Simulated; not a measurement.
## Single-point calculation, with input and output: C2H3Si (charge +1)

System: C2H3Si, charge +1.
Method: RKS B3LYP-D4/def2-TZVPP.

The geometry comes from this level: PBE0-D4/def2-TZVP.

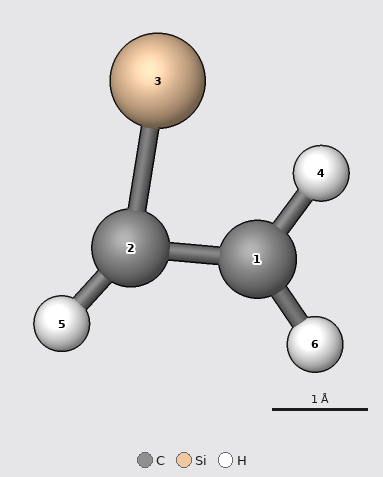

Fig. 1: The structure (ball-and-stick view, seen on its broad side; atoms are numbered from 1 in the order of the input). Bond lengths as drawn: C–C 1.34 Å, C–H 1.08 to 1.13 Å and C–Si 1.79 Å.

### Input file
```yaml
crystal:
  periodic: [false, false, false]
  atoms:
    - {symbol: C, position_ang: [-0.548081, 0.255524, -0.028820]}
    - {symbol: C, position_ang: [0.760065, -0.035257, -0.060821]}
    - {symbol: Si, position_ang: [0.291937, -1.671718, 0.498666]}
    - {symbol: H, position_ang: [-1.309765, -0.516801, 0.286306]}
    - {symbol: H, position_ang: [1.564900, 0.626935, -0.345294]}
    - {symbol: H, position_ang: [-1.053339, 1.189264, -0.275089]}
basis:
  gaussian: {orbitals: def2-TZVPP}
total_charge: 1
hamiltonian: {xc: {name: B3LYP}, dispersion: d4}
```

Machine: 2 threads of Intel Xeon @ 2.50GHz, 11 GiB of memory available, shared host.

Run as:
```bash
dft run in.yaml --threads 2 --pin off --events-out ev --progress --plain --max-ram 4352MiB
```

### Log
```
Functional definition: B3LYP
  name "B3LYP"
  cite "Stephens, Devlin, Chabalowski & Frisch, J. Phys. Chem. 98, 11623 (1994) doi:10.1021/j100096a001"
  cite "Becke, Phys. Rev. A 38, 3098 (1988) doi:10.1103/PhysRevA.38.3098"
  cite "Lee, Yang & Parr, Phys. Rev. B 37, 785 (1988) doi:10.1103/PhysRevB.37.785"
  cite "Vosko, Wilk & Nusair, Can. J. Phys. 58, 1200 (1980) doi:10.1139/p80-159"
  parameter a0 = 0.2
  parameter ax = 0.72
  parameter ac = 0.81
  exchange = (1 - a0 - ax)*slater_x + ax*b88_x + a0*exact_x
  correlation = (1 - ac)*vwn_rpa_c + ac*lyp_c
828 factors; their error is unknown
mean field evaluation 1: about -9975.7042 eV, gradient 8.1e1 eV
mean field evaluation 2: about -9900.9981 eV, gradient 1.6e2 eV
mean field evaluation 4: about -9991.6934 eV, gradient 1.2e1 eV
mean field evaluation 8: about -9992.0836 eV, gradient 1.9e-1 eV
mean field evaluation 16: about -9992.0902 eV, gradient 2.1e-5 eV
mean field -9992.09024963 eV, -367.2025437920 hartree, gradient 2.1e-5 eV, S^2 0.000000; 0 other end points of the search recorded, 0 dependent functions left out
reference -9992.09046126 eV, -367.2025515692 hartree; 14, 14 occupied and 132, 132 virtual orbitals, 828 factors
Total energy: -9992.23226611 eV, -367.2077628012 hartree
```

### Summary

- outcome: converged
- total energy: −9992.2323 eV
- mean-field energy: −9992.0905 eV
- dispersion energy: −0.1418 eV
- SCF solution under orbital rotations: stable
- wall time: 2.2 s (CPU time 4 s)
- peak memory: 0.25 GiB
